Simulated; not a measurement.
# V_F(2) in CsCaF₃ by PBEsol and r²SCAN

An F vacancy (V_F(2)) in CsCaF₃ (Pm3̄m), in a supercell of 60 atoms, run with PBEsol and with r²SCAN, both on PBEsol geometries, the first with 2 × 2 × 2 k-points, the second with 1 × 1 × 1 k-points. Chemical potentials are those of the pure elements in each functional. For F this is the F-rich limit, where the defect costs the most; other conditions shift all charge states alike. Each panel has its own valence edge at zero. The table lists the levels that lie inside the gap in both.

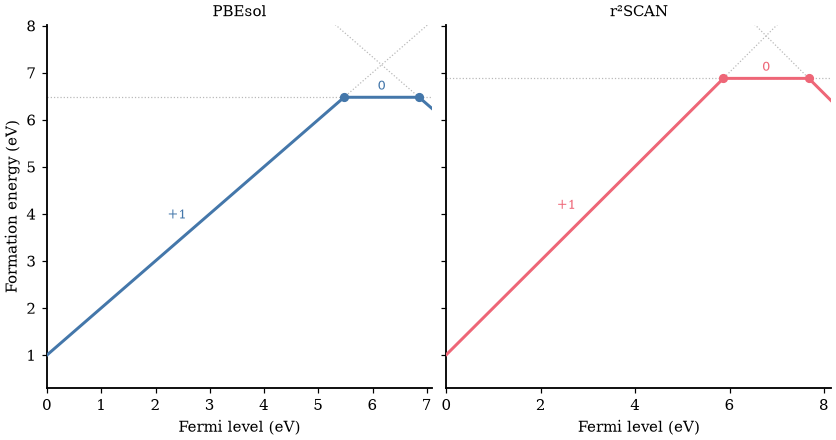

```
level above the valence edge (eV)  PBEsol  r²SCAN
                          ε(+1/0)    5.48    5.87
                          ε(0/−1)    6.86    7.68
                              gap    7.10    8.16
```

The gap opens from 7.10 eV in PBEsol to 8.16 eV in r²SCAN. Through the gap the lowest state goes +1 → 0 → −1 in both. Of the levels inside both gaps, counted from each one's valence edge, ε(0/−1) moves the most, up by 0.82 eV. Under these conditions the neutral defect costs 6.48 eV in PBEsol and 6.88 eV in r²SCAN. The k-points differ too, so differences of a tenth of an eV needn't come from the functional. Charge states from +1 to −1 were run. Dotted lines continue the other charge states.

Unless a measurement is named, the values are calculated.

Measured cost of this study's runs, whether or not they are used above, all on 4 threads of Arm Neoverse V2, shared host:

| run | level | formula | atoms | charge | k-mesh | cutoff | runs | wall time |
| --- | --- | --- | --- | --- | --- | --- | --- | --- |
| relaxation of atoms | PBEsol | Cs12Ca12F35 | 59 | -1 to +1 | 1×1×1 | 420 eV | 2 | 65 to 67 s each |
| relaxation of atoms | PBEsol, spin-polarised | Cs12Ca12F35 | 59 | 0 | 1×1×1 | 420 eV | 1 | 1.9 min |
| SCF | PBEsol | CsCaF3 | 15 | 0 | 1×2×2 to 2×4×4 | 420 eV | 2 | 2.6 to 3.9 s each |
| SCF and bands | PBEsol | CsCaF3 | 5 | 0 | 6×6×6 | 420 eV | 2 | 1.8 s each |
| SCF, from a saved state | PBEsol | Cs12Ca12F35 | 59 | -1 to +1 | 2×2×2 | 420 eV | 2 | 79 to 94 s each |
| SCF, from a saved state | PBEsol, spin-polarised | Cs12Ca12F35 | 59 | 0 | 2×2×2 | 420 eV | 2 | 3.7 min each |
| SCF and fields at the nuclei, from a saved state | PBEsol, spin-polarised | Cs12Ca12F35 | 59 | 0 | 2×2×2 | 420 eV | 1 | 3 min |
| place-levels (post-processing) | PBEsol | Cs12Ca12F35 | 59 | 0 | – | – | 1 | 0.27 s |
| SCF | r2SCAN | Cs12Ca12F35 | 59 | -1 to +1 | 1×1×1 | 500 eV | 2 | 33 to 36 s each |
| SCF | r2SCAN, spin-polarised | Cs12Ca12F35 | 59 | 0 | 1×1×1 | 500 eV | 1 | 1.9 min |
| SCF | r2SCAN | CsCaF3 | 15 | 0 | 1×2×2 | 500 eV | 1 | 4.4 s |
| SCF and bands | r2SCAN | CsCaF3 | 5 | 0 | 6×6×6 | 500 eV | 1 | 3.9 s |
| place-levels (post-processing) | r2SCAN | Cs12Ca12F35 | 59 | 0 | – | – | 1 | 0.16 s |

Each time is that of one step. Some steps read the files of earlier runs, which need not all be listed here.
